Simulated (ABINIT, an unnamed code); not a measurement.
**A GW run on ZnGa2S4 (P-42m) in ABINIT, with inputs changed**

Aim: change inputs of a GW run on ZnGa2S4 (P-42m) and see what moves.

Method: LDA and many-body steps on it, plane waves, in ABINIT 10.8.3.

## Step 1: The structure

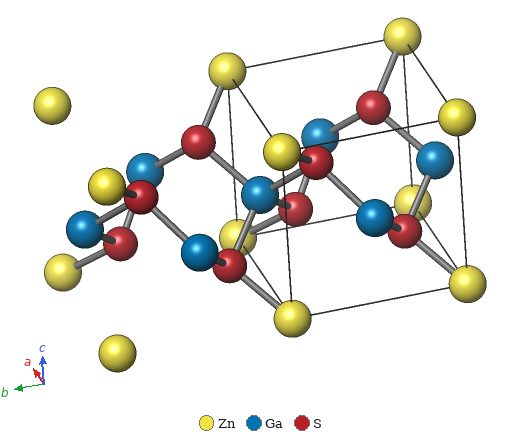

The starting structure, seen from a free direction (zinc yellow, gallium blue, sulfur red). 1×2×1 cells are drawn. Bonds to atoms that aren't drawn are left out. Some periodic images of atoms are drawn too.

The cell and positions are those that the Materials Project relaxed with its own functionals (PBE, PBE+U or r2SCAN), kept fixed.

## Step 2: Screening, 2×2×2 mesh, 177 bands, screening to 141.5 eV

This step: ABINIT 10.8.3; RPA screening on LDA, plane waves, norm-conserving pseudopotentials.

The RPA dielectric matrix is built and inverted for each q.

run.abi

```
acell 3*1.0 Angstrom
rprim 
  5.194523920000 0.000000000000 0.000000000000
  0.000000000000 5.194523920000 0.000000000000
  0.000000000000 0.000000000000 5.368694140000
ntypat 3
znucl 30 31 16
natom 7
typat 1 2 2 3 3 3 3
xred 
  0.000000000000 0.000000000000 0.000000000000
  0.000000000000 0.500000000000 0.500000000000
  0.500000000000 0.000000000000 0.500000000000
  0.737674620000 0.737674620000 0.244756070000
  0.262325380000 0.262325380000 0.244756070000
  0.262325380000 0.737674620000 0.755243930000
  0.737674620000 0.262325380000 0.755243930000
pp_dirpath "pseudos"
pseudos "Zn.upf, Ga.upf, S.upf"
ecut 45
ngkpt 2 2 2
nshiftk 1
shiftk 0 0 0
kptopt 1
chksymbreak 0
istwfk *1
occopt 1
irdwfk 1
optdriver 3
nband 177
ecuteps 5.2
inclvkb 2
awtr 1
symchi 1
indata_prefix "in"
outdata_prefix "out"
tmpdata_prefix "tmp"
```

Started as:

```sh
$ OMP_NUM_THREADS=1 mpirun -n 4 abinit run.abi > log
```

Output:

```text
.Version 10.8.3 of ABINIT. v10.8.2 released Aug 2026.

 Symmetries : space group P-4 2 m (#111); Bravais tP (primitive tetrag.)
[... echo of the input left out ...]
== DATASET  1 ==================================================================
-   mpi_nproc: 4, omp_nthreads: 1 (-1 if OMP is not activated)

--- !DatasetInfo
iteration_state: {dtset: 1, }
dimensions: {natom: 7, nkpt: 6, mband: 177, nsppol: 1, nspinor: 1, nspden: 1, mpw: 14128, }
cutoff_energies: {ecut:  45.0, pawecutdg:  -1.0, }
electrons: {nelect:   8.60000000E+01, charge:   0.00000000E+00, occopt:   1.00000000E+00, tsmear:   1.00000000E-02, }

 SCREENING: Calculation of the susceptibility and dielectric matrices

 Based on a program developped by R.W. Godby, V. Olevano, G. Onida, and L. Reining.
 Incorporated in ABINIT by V. Olevano, G.-M. Rignanese, and M. Torrent.
.Using double precision arithmetic ; gwpc =  8

[... cell and pseudopotentials left out ...]
--------------------------------------------------------------------------------

 ==== K-mesh for the wavefunctions ====
 Number of points in the irreducible wedge :     6
[... list of points left out ...]
 Together with  8 symmetry operations and time-reversal symmetry
 yields     8 points in the full Brillouin Zone.

 ==== Q-mesh for the screening function ====
 Number of points in the irreducible wedge :     6
[... list of points left out ...]
 Together with  8 symmetry operations and time-reversal symmetry
 yields     8 points in the full Brillouin Zone.

 setmesh: FFT mesh size selected  =    40x   40x   45
          total number of points  =        72000

 vcoul_init : cutoff-mode = AUXILIARY_FUNCTION
 q-points for optical limit:   1
     1)      0.000010    0.000020    0.000030

- screening: taking advantage of time-reversal symmetry
- Maximum band index for partially occupied states nbvw = 43
- Remaining bands to be divided among processors   nbcw = 134
- Number of bands treated by each node ~33

 Number of electrons calculated from density =   86.0000; Expected =   86.0000
 average of density, n =  0.087971
 r_s =    1.3948
 omega_plasma =   28.6106 [eV]

 calculating chi0 at frequencies [eV] :
  1    0.000000E+00    0.000000E+00
  2    0.000000E+00    2.861057E+01

--------------------------------------------------------------------------------
  q-point number  1        q = ( 0.000000, 0.000000, 0.000000) [r.l.u.]
--------------------------------------------------------------------------------
[... chi0 elements left out ...]
 For q-point:  0.000010 0.000020 0.000030
  dielectric constant =   9.4497
  dielectric constant without local fields =  10.7560

  Average fulfillment of the sum rule on Im[epsilon] for q-point    1 :     35.73  [%]
[... wings left out ...]
  q-point number  2        q = ( 0.500000, 0.000000, 0.000000) [r.l.u.]
--------------------------------------------------------------------------------
[... chi0 elements left out ...]
  Average fulfillment of the sum rule on Im[epsilon] for q-point    2 :     38.55  [%]

 [... 4 further q-points ...]
```

Wall time 2.9 min (4 MPI ranks of Arm Neoverse V2, shared host); peak memory 3.1 GiB.

This step gave:

- ε∞ with local fields, on this mesh, along the program's q direction: 9.450
- the same without local fields: 10.76
- plasma frequency: 28.61 eV
- plane waves in the screening matrix: 539

Local fields lower ε∞ by 12 %. On a Γ-centred mesh this coarse the value itself is usually too large, while a short band sum pulls it down.

## Step 3: Base

The self-energy is evaluated for the states that the input lists, and the levels follow from it, in one-shot runs by the linearised quasiparticle equation.

This step: G0W0 on LDA, plane waves, norm-conserving pseudopotentials.

Changes to run.abi since step 2:

```diff
@@ -28,8 +28,15 @@
 irdwfk 1
-optdriver 3
+optdriver 4
 nband 177
+gwcalctyp 0
+ecutsigx 45
+symsigma 1
+nkptgw 1
+kptgw 
+  0.0000000000 0.0000000000 0.0000000000
+bdgw 
+  42 45
 ecuteps 5.2
-inclvkb 2
-awtr 1
-symchi 1
+irdscr 1
+ppmodel 1
 indata_prefix "in"
```

Output:

```text
.Version 10.8.3 of ABINIT. v10.8.2 released Aug 2026.

 Symmetries : space group P-4 2 m (#111); Bravais tP (primitive tetrag.)
[... echo of the input left out ...]
== DATASET  1 ==================================================================
-   mpi_nproc: 4, omp_nthreads: 1 (-1 if OMP is not activated)

--- !DatasetInfo
iteration_state: {dtset: 1, }
dimensions: {natom: 7, nkpt: 6, mband: 177, nsppol: 1, nspinor: 1, nspden: 1, mpw: 14128, }
cutoff_energies: {ecut:  45.0, pawecutdg:  -1.0, }
electrons: {nelect:   8.60000000E+01, charge:   0.00000000E+00, occopt:   1.00000000E+00, tsmear:   1.00000000E-02, }

 SIGMA: Calculation of the GW corrections

 Based on a program developped by R.W. Godby, V. Olevano, G. Onida, and L. Reining.
 Incorporated in ABINIT by V. Olevano, G.-M. Rignanese, and M. Torrent.
.Using double precision arithmetic ; gwpc =  8

[... cell and pseudopotentials left out ...]
--------------------------------------------------------------------------------

 ==== K-mesh for the wavefunctions ====
 Number of points in the irreducible wedge :     6
[... list of points left out ...]
 Together with  8 symmetry operations and time-reversal symmetry
 yields     8 points in the full Brillouin Zone.

 ==== Q-mesh for screening function ====
 Number of points in the irreducible wedge :     6
[... list of points left out ...]
 Together with  8 symmetry operations and time-reversal symmetry
 yields     8 points in the full Brillouin Zone.

 vcoul_init : cutoff-mode = AUXILIARY_FUNCTION
 q-points for optical limit:   1
     1)      0.000010    0.000020    0.000030
 setmesh: FFT mesh size selected  =    60x   60x   64
          total number of points  =       230400

 Number of electrons calculated from density =   86.0000; Expected =   86.0000
 average of density, n =  0.087971
 r_s =    1.3948
 omega_plasma =   28.6106 [eV]

 === KS Band Gaps ===
  >>>> For spin  1
   Minimum direct gap =   1.8234 [eV], located at k-point      :   0.0000  0.0000  0.0000
   Fundamental gap    =   1.8234 [eV], Top of valence bands at :   0.0000  0.0000  0.0000
                                       Bottom of conduction at :   0.0000  0.0000  0.0000
 SIGMA fundamental parameters:
 PLASMON POLE MODEL  1
 number of plane-waves for SigmaX                14063
 number of plane-waves for SigmaC and W            539
 number of plane-waves for wavefunctions         14063
 number of bands                                   177
 number of independent spin polarizations            1
 number of spinorial components                      1
 number of k-points in IBZ                           6
 number of q-points in IBZ                           6
 number of symmetry operations                       8
 number of k-points in BZ                            8
 number of q-points in BZ                            8
 number of frequencies for dSigma/dE                 9
 frequency step for dSigma/dE [eV]                0.25
 number of omega for Sigma on real axis              0
 max omega for Sigma on real axis  [eV]           0.00
 zcut for avoiding poles [eV]                     0.10

 EPSILON^-1 parameters (SCR file):
 dimension of the eps^-1 matrix on file            539
 dimension of the eps^-1 matrix used               539
 number of plane-waves for wavefunctions         14063
 number of bands                                   177
 number of q-points in IBZ                           6
 number of frequencies                               2
 number of real frequencies                          1
 number of imag frequencies                          1

 matrix elements of self-energy operator (all in [eV])

 Perturbative Calculation

--- !SelfEnergy_ee
iteration_state: {dtset: 1, }
kpoint     : [   0.000,    0.000,    0.000, ]
spin       : 1
KS_gap     :    1.823
QP_gap     :    3.245
Delta_QP_KS:    1.422
data: !SigmaeeData |
     Band     E0 <VxcDFT>   SigX SigC(E0)      Z dSigC/dE  Sig(E)    E-E0       E
       42   3.400 -14.285 -17.205   2.333   0.780  -0.281 -14.743  -0.458   2.942
       43   3.400 -14.285 -17.205   2.333   0.780  -0.281 -14.743  -0.458   2.942
       44   5.223 -12.766  -8.089  -3.475   0.802  -0.246 -11.802   0.964   6.187
       45   6.071 -12.598  -8.014  -3.366   0.807  -0.240 -11.616   0.982   7.053

== END DATASET(S) ==============================================================
================================================================================

 -outvars: echo values of variables after computation  --------
           etotal      0.0000000000E+00
            nband         177
             nkpt           6
          spgroup         111
 [... the other variables as echoed above ...]

 Calculation completed.
```

It took 17 s on 4 MPI ranks; peak memory 2.1 GiB; 66 s of CPU time.

Numbers from this step:

```
G0W0 gap on the points computed              : 3.245 eV
starting gap on the mesh                     : 1.823 eV
k of the valence top                         : 0, 0, 0
k of the conduction bottom                   : 0, 0, 0
Z at the valence top                         : 0.78
Z at the conduction bottom                   : 0.802
least direct G0W0 gap on the computed points : 3.245 eV
```

The gap on the mesh goes from 1.82 eV to 3.25 eV, a correction of +1.42 eV.

## Step 4: Smaller part of the screening matrix

Changes to run.abi since step 3:

```diff
@@ -38,3 +38,3 @@
   42 45
-ecuteps 5.2
+ecuteps 1.3
 irdscr 1
```

Output:

```text
.Version 10.8.3 of ABINIT. v10.8.2 released Aug 2026.

 Symmetries : space group P-4 2 m (#111); Bravais tP (primitive tetrag.)
[... echo of the input left out ...]
== DATASET  1 ==================================================================
-   mpi_nproc: 4, omp_nthreads: 1 (-1 if OMP is not activated)

--- !DatasetInfo
iteration_state: {dtset: 1, }
dimensions: {natom: 7, nkpt: 6, mband: 177, nsppol: 1, nspinor: 1, nspden: 1, mpw: 14128, }
cutoff_energies: {ecut:  45.0, pawecutdg:  -1.0, }
electrons: {nelect:   8.60000000E+01, charge:   0.00000000E+00, occopt:   1.00000000E+00, tsmear:   1.00000000E-02, }

 SIGMA: Calculation of the GW corrections

 Based on a program developped by R.W. Godby, V. Olevano, G. Onida, and L. Reining.
 Incorporated in ABINIT by V. Olevano, G.-M. Rignanese, and M. Torrent.
.Using double precision arithmetic ; gwpc =  8

[... cell and pseudopotentials left out ...]
--------------------------------------------------------------------------------

 ==== K-mesh for the wavefunctions ====
 Number of points in the irreducible wedge :     6
[... list of points left out ...]
 Together with  8 symmetry operations and time-reversal symmetry
 yields     8 points in the full Brillouin Zone.

 ==== Q-mesh for screening function ====
 Number of points in the irreducible wedge :     6
[... list of points left out ...]
 Together with  8 symmetry operations and time-reversal symmetry
 yields     8 points in the full Brillouin Zone.

 vcoul_init : cutoff-mode = AUXILIARY_FUNCTION
 q-points for optical limit:   1
     1)      0.000010    0.000020    0.000030
 setmesh: FFT mesh size selected  =    60x   60x   64
          total number of points  =       230400

 Number of electrons calculated from density =   86.0000; Expected =   86.0000
[...]
number of k-points in IBZ                           6
 number of q-points in IBZ                           6
 number of symmetry operations                       8
 number of k-points in BZ                            8
 number of q-points in BZ                            8
 number of frequencies for dSigma/dE                 9
 frequency step for dSigma/dE [eV]                0.25
 number of omega for Sigma on real axis              0
 max omega for Sigma on real axis  [eV]           0.00
 zcut for avoiding poles [eV]                     0.10

 EPSILON^-1 parameters (SCR file):
 dimension of the eps^-1 matrix on file            539
 dimension of the eps^-1 matrix used                81
 number of plane-waves for wavefunctions         14063
 number of bands                                   177
 number of q-points in IBZ                           6
 number of frequencies                               2
 number of real frequencies                          1
 number of imag frequencies                          1

 matrix elements of self-energy operator (all in [eV])

 Perturbative Calculation

--- !SelfEnergy_ee
iteration_state: {dtset: 1, }
kpoint     : [   0.000,    0.000,    0.000, ]
spin       : 1
KS_gap     :    1.823
QP_gap     :    3.133
Delta_QP_KS:    1.310
data: !SigmaeeData |
     Band     E0 <VxcDFT>   SigX SigC(E0)      Z dSigC/dE  Sig(E)    E-E0       E
       42   3.400 -14.285 -17.205   2.568   0.797  -0.255 -14.565  -0.280   3.119
       43   3.400 -14.285 -17.205   2.568   0.797  -0.255 -14.565  -0.280   3.119
       44   5.223 -12.766  -8.089  -3.412   0.814  -0.228 -11.736   1.030   6.253
       45   6.071 -12.598  -8.014  -3.328   0.815  -0.227 -11.575   1.023   7.094

== END DATASET(S) ==============================================================
================================================================================

 -outvars: echo values of variables after computation  --------
           etotal      0.0000000000E+00
            nband         177
             nkpt           6
          spgroup         111
 [... the other variables as echoed above ...]

 Calculation completed.
```

Wall time 4.8 s (4 MPI ranks); peak memory 1.1 GiB; 19 s of CPU time.

This step gave:

```yaml
g0w0_gap_on_the_points_computed: 3.134 eV
starting_gap_on_the_mesh: 1.823 eV
k_of_the_valence_top: 0, 0, 0
k_of_the_conduction_bottom: 0, 0, 0
z_at_the_valence_top: 0.797
z_at_the_conduction_bottom: 0.814
least_direct_g0w0_gap_on_the_computed_points: 3.134 eV
```

## Step 5: Screening cutoff above the file's

Changes to run.abi since step 4:

```diff
@@ -38,3 +38,3 @@
   42 45
-ecuteps 1.3
+ecuteps 20.8
 irdscr 1
```

Output:

```text
.Version 10.8.3 of ABINIT. v10.8.2 released Aug 2026.

 Symmetries : space group P-4 2 m (#111); Bravais tP (primitive tetrag.)
[... echo of the input left out ...]
== DATASET  1 ==================================================================
-   mpi_nproc: 4, omp_nthreads: 1 (-1 if OMP is not activated)

--- !DatasetInfo
iteration_state: {dtset: 1, }
dimensions: {natom: 7, nkpt: 6, mband: 177, nsppol: 1, nspinor: 1, nspden: 1, mpw: 14128, }
cutoff_energies: {ecut:  45.0, pawecutdg:  -1.0, }
electrons: {nelect:   8.60000000E+01, charge:   0.00000000E+00, occopt:   1.00000000E+00, tsmear:   1.00000000E-02, }

 SIGMA: Calculation of the GW corrections

 Based on a program developped by R.W. Godby, V. Olevano, G. Onida, and L. Reining.
 Incorporated in ABINIT by V. Olevano, G.-M. Rignanese, and M. Torrent.
.Using double precision arithmetic ; gwpc =  8

[... cell and pseudopotentials left out ...]
--------------------------------------------------------------------------------

 ==== K-mesh for the wavefunctions ====
 Number of points in the irreducible wedge :     6
[... list of points left out ...]
 Together with  8 symmetry operations and time-reversal symmetry
 yields     8 points in the full Brillouin Zone.

 ==== Q-mesh for screening function ====
 Number of points in the irreducible wedge :     6
[... list of points left out ...]
 Together with  8 symmetry operations and time-reversal symmetry
 yields     8 points in the full Brillouin Zone.

 vcoul_init : cutoff-mode = AUXILIARY_FUNCTION
 q-points for optical limit:   1
     1)      0.000010    0.000020    0.000030
 setmesh: FFT mesh size selected  =    60x   60x   64
          total number of points  =       230400

 Number of electrons calculated from density =   86.0000; Expected =   86.0000
[...]
number of k-points in IBZ                           6
 number of q-points in IBZ                           6
 number of symmetry operations                       8
 number of k-points in BZ                            8
 number of q-points in BZ                            8
 number of frequencies for dSigma/dE                 9
 frequency step for dSigma/dE [eV]                0.25
 number of omega for Sigma on real axis              0
 max omega for Sigma on real axis  [eV]           0.00
 zcut for avoiding poles [eV]                     0.10

 EPSILON^-1 parameters (SCR file):
 dimension of the eps^-1 matrix on file            539
 dimension of the eps^-1 matrix used               539
 number of plane-waves for wavefunctions         14063
 number of bands                                   177
 number of q-points in IBZ                           6
 number of frequencies                               2
 number of real frequencies                          1
 number of imag frequencies                          1

 matrix elements of self-energy operator (all in [eV])

 Perturbative Calculation

--- !SelfEnergy_ee
iteration_state: {dtset: 1, }
kpoint     : [   0.000,    0.000,    0.000, ]
spin       : 1
KS_gap     :    1.823
QP_gap     :    3.245
Delta_QP_KS:    1.422
data: !SigmaeeData |
     Band     E0 <VxcDFT>   SigX SigC(E0)      Z dSigC/dE  Sig(E)    E-E0       E
       42   3.400 -14.285 -17.205   2.333   0.780  -0.281 -14.743  -0.458   2.942
       43   3.400 -14.285 -17.205   2.333   0.780  -0.281 -14.743  -0.458   2.942
       44   5.223 -12.766  -8.089  -3.475   0.802  -0.246 -11.802   0.964   6.187
       45   6.071 -12.598  -8.014  -3.366   0.807  -0.240 -11.616   0.982   7.053

== END DATASET(S) ==============================================================
================================================================================

 -outvars: echo values of variables after computation  --------
           etotal      0.0000000000E+00
            nband         177
             nkpt           6
          spgroup         111
 [... the other variables as echoed above ...]

 Calculation completed.
```

Wall time 16 s (4 MPI ranks); peak memory 2.1 GiB; 65 s of CPU time.

The run ended normally, though the input holds a fault or crude settings.

The fault put into this input: screening cutoff above the file's. It printed a gap of 3.25 eV, the value of the sound run: the program fell back on what its files hold, so an unchanged gap is no proof of convergence.

## Step 6: Side by side

Times are wall times on 4 MPI ranks of Arm Neoverse V2, shared host, good to a factor of about two. A run's time includes the screening step that it read.

| run | mesh | bands | screening cutoff (eV) | DFT gap (eV) | gap on the mesh (eV) | direct (eV) | ε∞ used | time |
| --- | --- | --- | --- | --- | --- | --- | --- | --- |
| base | 2×2×2 | 177 | 141.5 | 1.823 | 3.245 | 3.245 | 9.45 | 3.2 min |
| smaller part of the screening matrix | 2×2×2 | 177 | 35.4 | 1.823 | 3.134 | 3.134 | 9.45 | 3 min |

## Step 7: Results

| Item | Value |
| --- | --- |
| base | 3.245 eV |
| smaller part of the screening matrix | 3.134 eV |
| known limits | not at the basis limit; no spin-orbit coupling; coarse k mesh |

**Reading.** Smaller part of the screening matrix: −0.111 eV against base (keys changed: ecuteps). Bands and cutoff are finite, so the gap is not at the basis limit. The miss can reach some tenths of an eV and take either sign; the mesh is an error of its own. In the G0W0 runs levels were corrected at 1 k point alone, so a gap called «on the mesh» is the least over those, and an edge elsewhere would be missed. The 2×2×2 mesh is coarse for this cell, which bears on the long-range parts of exchange and screening. The many-body steps are scalar-relativistic: spin-orbit coupling is not in them.

[Paths, hosts, dates, memory and timing lines, banners, echoed tables and standing remarks are left out of the program output.]

[Logs are printed without paths, hosts, clocks, repeated set-up lines and the standing remarks that a program may print on its own settings, such as how far it seeks lower states.]

[Runs of the session that timed out or met a known fault of the program may be left out.]

[Hosts, paths, dates, database ids (printed as entryN), source tags and the programs' standing remarks are cut or masked in the printed files.]

[G0W0 gaps are taken among the corrected bands and points alone; a level outside them can change the order at an edge.]

[Where the unnamed code stands beside ABINIT at settings called matched, ABINIT's density can come from a denser mesh and the files from another edition; pairs whose starting gaps differed by over 0.03 eV were left out, so agreement reads better than it is.]
